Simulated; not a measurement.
# In8Sb7H24 (charge −1): molecular dynamics (part 1 of 2)

The run: molecular dynamics of In8Sb7H24 (In8Sb7 zinc blende ring disc), charge −1. Method and program: RKS r2SCAN/def2-SVP.

The geometry comes from this level: PBE-D4/def2-SVP. Figures and captions count atoms from 1; the log counts them from 0 in places.

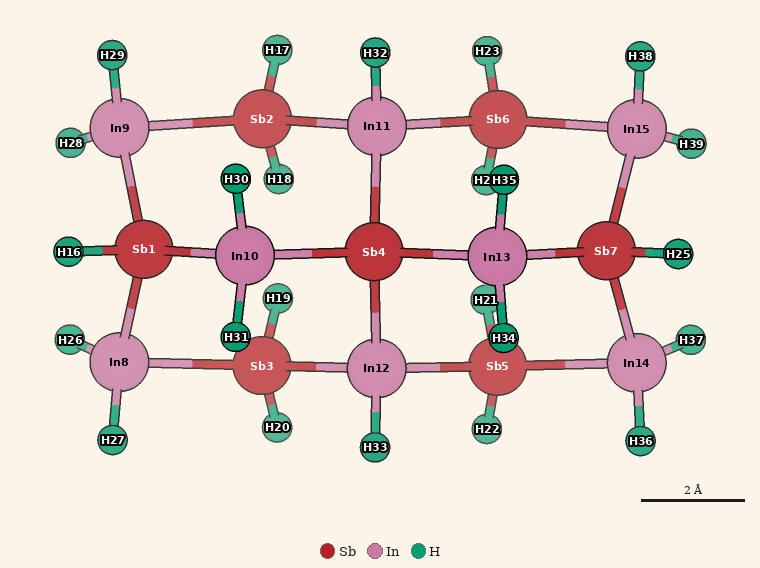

**Figure 1.** The starting structure (ball-and-stick view, seen on its broad side; atoms are numbered from 1 in the order of the input). Sticks mark near contacts. Bond lengths as drawn: H–In 1.75 Å, H–Sb 1.72 to 1.73 Å and In–Sb 2.81 to 2.94 Å.

## Input file
```yaml
crystal:
  periodic: [false, false, false]
  atoms:
    - {symbol: Sb, position_ang: [-3.206170, -3.203036, 1.159984]}
    - {symbol: Sb, position_ang: [-3.341229, 0.082716, -1.459397]}
    - {symbol: Sb, position_ang: [0.076141, -3.344925, -1.455575]}
    - {symbol: Sb, position_ang: [-0.000899, 0.001069, 1.747835]}
    - {symbol: Sb, position_ang: [3.342627, -0.083228, -1.461260]}
    - {symbol: Sb, position_ang: [-0.075765, 3.344344, -1.456506]}
    - {symbol: Sb, position_ang: [3.207705, 3.202856, 1.161061]}
    - {symbol: In, position_ang: [-1.958044, -5.212534, -0.447027]}
    - {symbol: In, position_ang: [-5.204775, -1.962031, -0.464615]}
    - {symbol: In, position_ang: [-1.751069, -1.747114, 3.243813]}
    - {symbol: In, position_ang: [-1.678821, 1.682268, 0.255022]}
    - {symbol: In, position_ang: [1.677395, -1.679284, 0.254548]}
    - {symbol: In, position_ang: [1.752132, 1.746308, 3.243813]}
    - {symbol: In, position_ang: [5.205361, 1.962983, -0.466494]}
    - {symbol: In, position_ang: [1.960762, 5.210048, -0.450001]}
    - {symbol: H, position_ang: [-4.228575, -4.217660, 2.117573]}
    - {symbol: H, position_ang: [-4.073967, 1.168941, -2.583627]}
    - {symbol: H, position_ang: [-2.264681, -0.600542, -2.615578]}
    - {symbol: H, position_ang: [-0.619777, -2.268498, -2.604203]}
    - {symbol: H, position_ang: [1.158643, -4.068456, -2.589578]}
    - {symbol: H, position_ang: [2.270157, 0.596306, -2.623604]}
    - {symbol: H, position_ang: [4.079707, -1.174374, -2.578020]}
    - {symbol: H, position_ang: [-1.156435, 4.067207, -2.592818]}
    - {symbol: H, position_ang: [0.620451, 2.264729, -2.602156]}
    - {symbol: H, position_ang: [4.231101, 4.217074, 2.117958]}
    - {symbol: H, position_ang: [-2.935661, -5.677916, -1.818913]}
    - {symbol: H, position_ang: [-0.984469, -6.325020, 0.487241]}
    - {symbol: H, position_ang: [-5.654166, -2.940988, -1.840711]}
    - {symbol: H, position_ang: [-6.328890, -0.993867, 0.461111]}
    - {symbol: H, position_ang: [-2.954619, -0.757248, 4.036513]}
    - {symbol: H, position_ang: [-0.762517, -2.951816, 4.036645]}
    - {symbol: H, position_ang: [-2.737125, 2.740440, 1.163605]}
    - {symbol: H, position_ang: [2.737162, -2.736650, 1.162417]}
    - {symbol: H, position_ang: [2.955960, 0.755494, 4.034814]}
    - {symbol: H, position_ang: [0.766361, 2.952140, 4.038301]}
    - {symbol: H, position_ang: [6.329328, 0.992583, 0.457003]}
    - {symbol: H, position_ang: [5.653453, 2.941832, -1.843154]}
    - {symbol: H, position_ang: [0.989677, 6.323928, 0.485106]}
    - {symbol: H, position_ang: [2.939132, 5.672722, -1.822227]}
basis:
  gaussian: {orbitals: def2-SVP, fitting: {mean_field: def2-universal-jkfit}}
total_charge: -1
hamiltonian: {xc: {name: r2SCAN}}
md: {timestep: 0.5 fs, n_steps: 25, ensemble: nve, temperature: 700, initial_velocities: maxwell_boltzmann, seed: 28}
scf: {omitted_lower_state_checks: [starts]}
```

Hardware: 2 CPU threads, shared host.

Run as:
```bash
dft run in.yaml --threads 2 --pin off --events-out ev --progress --plain --max-ram 32768MiB --backend cuda --devices 0, --max-vram 18GiB
```

## The program's output
```
Functional definition: r2SCAN
  name "r2SCAN"
  cite "Furness, Kaplan, Ning, Perdew & Sun, J. Phys. Chem. Lett. 11, 8208 (2020) doi:10.1021/acs.jpclett.0c02405"
  cite "Furness, Kaplan, Ning, Perdew & Sun, J. Phys. Chem. Lett. 11, 9248 (2020) doi:10.1021/acs.jpclett.0c03077"
  parent r2scan
  parameter k0 = 0.174
  parameter k1 = 0.065
  parameter a1 = 4.9479
  exchange = r2scan_x(k0 = k0, k1 = k1, a1 = a1)
  correlation = r2scan_c
these checks for a lower state are left out or cut short: starts
3702 factors; integrals over basis functions are off by at most 3.5e-1 eV
mean field evaluation 1: about -87578.1684 eV, gradient 4.3e1 eV
mean field evaluation 2: about -87568.6488 eV, gradient 6.5e1 eV
mean field evaluation 4: about -87584.4918 eV, gradient 4.1e0 eV
mean field evaluation 8: about -87584.5766 eV, gradient 6.0e-1 eV
mean field evaluation 16: about -87584.5781 eV, gradient 7.1e-5 eV
mean field -87584.57805622 eV, -3218.6738766068 hartree, gradient 7.1e-5 eV, S^2 0.000000; 0 other end points of the search recorded, 0 dependent functions left out
the calculation of the forces begins
reference -87584.57809927 eV, -3218.6738781890 hartree; 177, 177 occupied and 333, 333 virtual orbitals, 3702 factors
md step     0: t =     0.00 fs  T =   700.0 K  F+E_penalty+E_count = -87584.57805622 eV  E_kin = 3.347834 eV  conserved = -87581.23022225 eV  (28 SCF iters)
these checks for a lower state are left out or cut short: starts, cluster_reference, orbital_swaps, neighbouring_geometries, increment
3702 factors; integrals over basis functions are off by at most 3.6e-1 eV
mean field -87584.56251052 eV, -3218.6733053129 hartree, gradient 3.9e-5 eV, S^2 0.000000; 0 other end points of the search recorded, 0 dependent functions left out
the calculation of the forces begins
reference -87584.56255359 eV, -3218.6733068955 hartree; 177, 177 occupied and 333, 333 virtual orbitals, 3702 factors
md step     1: t =     0.50 fs  T =   696.8 K  F+E_penalty+E_count = -87584.56251052 eV  E_kin = 3.332325 eV  conserved = -87581.23018523 eV  (27 SCF iters)
[... from here on the SCF iterations and repeated set-up lines of each step are left out, up to the last step ...]
md step     2: t =     1.00 fs  T =   684.7 K  F+E_penalty+E_count = -87584.50451912 eV  E_kin = 3.274640 eV  conserved = -87581.22987955 eV  (27 SCF iters)
md step     3: t =     1.50 fs  T =   664.9 K  F+E_penalty+E_count = -87584.40917001 eV  E_kin = 3.179861 eV  conserved = -87581.22930938 eV  (28 SCF iters)
md step     4: t =     2.00 fs  T =   639.2 K  F+E_penalty+E_count = -87584.28573182 eV  E_kin = 3.057219 eV  conserved = -87581.22851293 eV  (28 SCF iters)
md step     5: t =     2.50 fs  T =   610.4 K  F+E_penalty+E_count = -87584.14696470 eV  E_kin = 2.919382 eV  conserved = -87581.22758278 eV  (28 SCF iters)
md step     6: t =     3.00 fs  T =   581.5 K  F+E_penalty+E_count = -87584.00763297 eV  E_kin = 2.780977 eV  conserved = -87581.22665576 eV  (28 SCF iters)
md step     7: t =     3.50 fs  T =   555.4 K  F+E_penalty+E_count = -87583.88230683 eV  E_kin = 2.656407 eV  conserved = -87581.22589990 eV  (28 SCF iters)
md step     8: t =     4.00 fs  T =   534.7 K  F+E_penalty+E_count = -87583.78281233 eV  E_kin = 2.557353 eV  conserved = -87581.22545961 eV  (28 SCF iters)
md step     9: t =     4.50 fs  T =   520.8 K  F+E_penalty+E_count = -87583.71605005 eV  E_kin = 2.490642 eV  conserved = -87581.22540850 eV  (27 SCF iters)
md step    10: t =     5.00 fs  T =   513.8 K  F+E_penalty+E_count = -87583.68286877 eV  E_kin = 2.457140 eV  conserved = -87581.22572840 eV  (28 SCF iters)
md step    11: t =     5.50 fs  T =   512.7 K  F+E_penalty+E_count = -87583.67832652 eV  E_kin = 2.452007 eV  conserved = -87581.22631951 eV  (28 SCF iters)
md step    12: t =     6.00 fs  T =   515.6 K  F+E_penalty+E_count = -87583.69316325 eV  E_kin = 2.466118 eV  conserved = -87581.22704482 eV  (28 SCF iters)
md step    13: t =     6.50 fs  T =   520.2 K  F+E_penalty+E_count = -87583.71589037 eV  E_kin = 2.488118 eV  conserved = -87581.22777190 eV  (28 SCF iters)
md step    14: t =     7.00 fs  T =   524.1 K  F+E_penalty+E_count = -87583.73485728 eV  E_kin = 2.506458 eV  conserved = -87581.22839949 eV  (28 SCF iters)
md step    15: t =     7.50 fs  T =   525.0 K  F+E_penalty+E_count = -87583.73986608 eV  E_kin = 2.510999 eV  conserved = -87581.22886706 eV  (28 SCF iters)
md step    16: t =     8.00 fs  T =   521.5 K  F+E_penalty+E_count = -87583.72318671 eV  E_kin = 2.494039 eV  conserved = -87581.22914778 eV  (28 SCF iters)
md step    17: t =     8.50 fs  T =   512.4 K  F+E_penalty+E_count = -87583.68004574 eV  E_kin = 2.450809 eV  conserved = -87581.22923710 eV  (28 SCF iters)
md step    18: t =     9.00 fs  T =   497.6 K  F+E_penalty+E_count = -87583.60876082 eV  E_kin = 2.379619 eV  conserved = -87581.22914200 eV  (28 SCF iters)
md step    19: t =     9.50 fs  T =   477.1 K  F+E_penalty+E_count = -87583.51067263 eV  E_kin = 2.281797 eV  conserved = -87581.22887592 eV  (28 SCF iters)
md step    20: t =    10.00 fs  T =   451.9 K  F+E_penalty+E_count = -87583.38994139 eV  E_kin = 2.161482 eV  conserved = -87581.22845964 eV  (14 SCF iters)
md step    21: t =    10.50 fs  T =   423.5 K  F+E_penalty+E_count = -87583.25320725 eV  E_kin = 2.025285 eV  conserved = -87581.22792191 eV  (28 SCF iters)
md step    22: t =    11.00 fs  T =   393.5 K  F+E_penalty+E_count = -87583.10908997 eV  E_kin = 1.881783 eV  conserved = -87581.22730724 eV  (28 SCF iters)
md step    23: t =    11.50 fs  T =   364.0 K  F+E_penalty+E_count = -87582.96745726 eV  E_kin = 1.740784 eV  conserved = -87581.22667376 eV  (28 SCF iters)
md step    24: t =    12.00 fs  T =   337.1 K  F+E_penalty+E_count = -87582.83845558 eV  E_kin = 1.612363 eV  conserved = -87581.22609246 eV  (28 SCF iters)
these checks for a lower state are left out or cut short: starts, cluster_reference, orbital_swaps, neighbouring_geometries, increment
3702 factors; integrals over basis functions are off by at most 4.0e-1 eV
mean field -87582.73136674 eV, -3218.6060120202 hartree, gradient 3.1e-5 eV, S^2 0.000000; 0 other end points of the search recorded, 0 dependent functions left out
the calculation of the forces begins
reference -87582.73140884 eV, -3218.6060135674 hartree; 177, 177 occupied and 333, 333 virtual orbitals, 3702 factors
these checks for a lower state are left out or cut short: starts
3702 factors; integrals over basis functions are off by at most 4.0e-1 eV
mean field -87582.73136674 eV, -3218.6060120202 hartree, gradient 3.1e-5 eV, S^2 0.000000; 0 other end points of the search recorded, 0 dependent functions left out
the calculation of the forces begins
reference -87582.73140884 eV, -3218.6060135674 hartree; 177, 177 occupied and 333, 333 virtual orbitals, 3702 factors
md step    25: t =    12.50 fs  T =   314.8 K  F+E_penalty+E_count = -87582.73136674 eV  E_kin = 1.505727 eV  conserved = -87581.22563994 eV  (14 SCF iters)
```

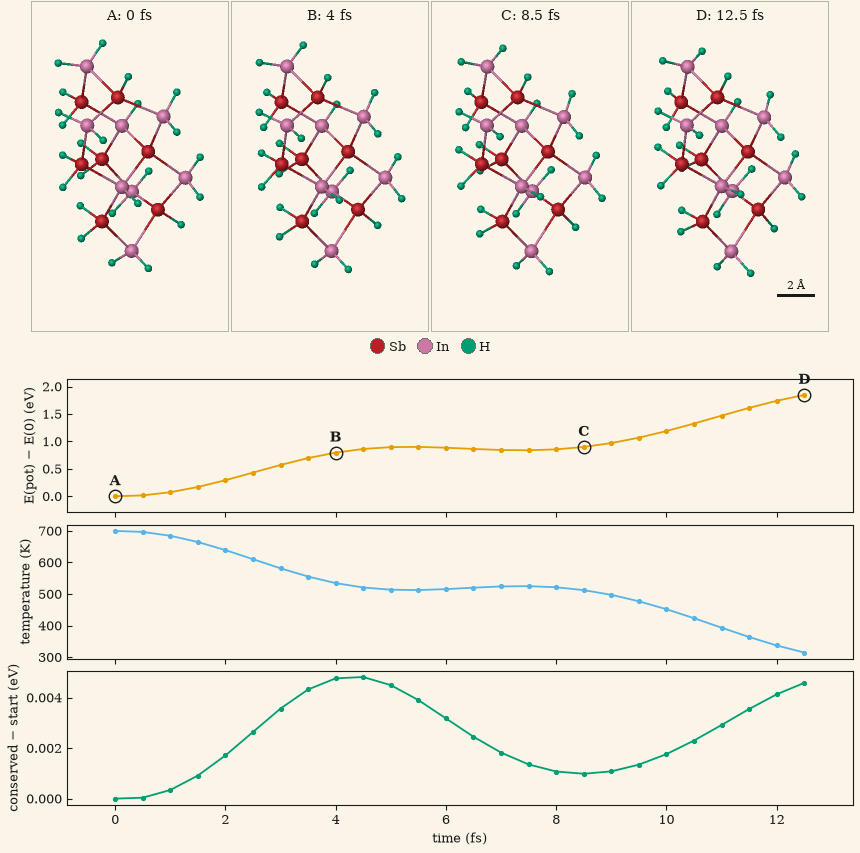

**Figure 2.** Frames of the molecular dynamics (ball-and-stick, seen at an oblique angle) above the curves, on which the letters mark them. The trajectory kept here has 26 frames over 12.5 fs. The temperature starts at 700 K, ranges from 315 to 700 K and averages 451 K over the second half. The potential energy ends 1.847 eV above its first value. The conserved quantity stays within 0.0048 eV. After an unweighted best fit of the last frame on the first, the root-mean-square displacement is 0.31 Å, and H19 has moved furthest (0.70 Å).

```
Total energy: -87582.73140884 eV, -3218.6060135674 hartree
Atom 0 at    -3.215312    -3.162071     1.132784 Å, force     0.317940    -0.829815     0.921849 eV/Å
Atom 1 at    -3.338005     0.083633    -1.481852 Å, force    -0.902577     1.497868     0.243165 eV/Å
Atom 2 at     0.063716    -3.376246    -1.435715 Å, force    -1.047750     0.042113    -1.032904 eV/Å
Atom 3 at     0.000121    -0.016704     1.738774 Å, force     0.096989     0.379004    -0.265377 eV/Å
Atom 4 at     3.358826    -0.063346    -1.427190 Å, force     0.131995     0.156239     0.737602 eV/Å
Atom 5 at    -0.064175     3.342004    -1.487339 Å, force    -0.280749     0.454173     1.182848 eV/Å
Atom 6 at     3.202587     3.223218     1.177983 Å, force     0.899423     0.442842    -0.382204 eV/Å
Atom 7 at    -1.969159    -5.222941    -0.470581 Å, force    -0.230336    -0.593311     0.042647 eV/Å
Atom 8 at    -5.175377    -1.964355    -0.427734 Å, force    -0.052389     0.324801    -0.176611 eV/Å
Atom 9 at    -1.698522    -1.744828     3.268822 Å, force     0.171574     0.117196    -0.283858 eV/Å
Atom 10 at    -1.675913     1.678938     0.251343 Å, force    -0.585329     0.482843     0.531495 eV/Å
Atom 11 at     1.635630    -1.670021     0.246165 Å, force    -0.286122     0.460039     0.157141 eV/Å
Atom 12 at     1.734159     1.736989     3.223338 Å, force    -1.029442     0.837459    -0.198616 eV/Å
Atom 13 at     5.226783     1.952820    -0.490324 Å, force     0.840426     0.528365     0.579108 eV/Å
Atom 14 at     1.924988     5.190736    -0.414701 Å, force     0.386459    -0.100591    -0.025182 eV/Å
Atom 15 at    -4.253073    -4.234050     2.101759 Å, force     0.413232     0.456052    -0.444958 eV/Å
```

Run time: the run behind this (39 atoms in its input) took 4.2 min (wall time) on one NVIDIA H100 GPU, with 2 threads of AMD EPYC 7R13. The machine and GPU were shared with other jobs. The program was a development build.
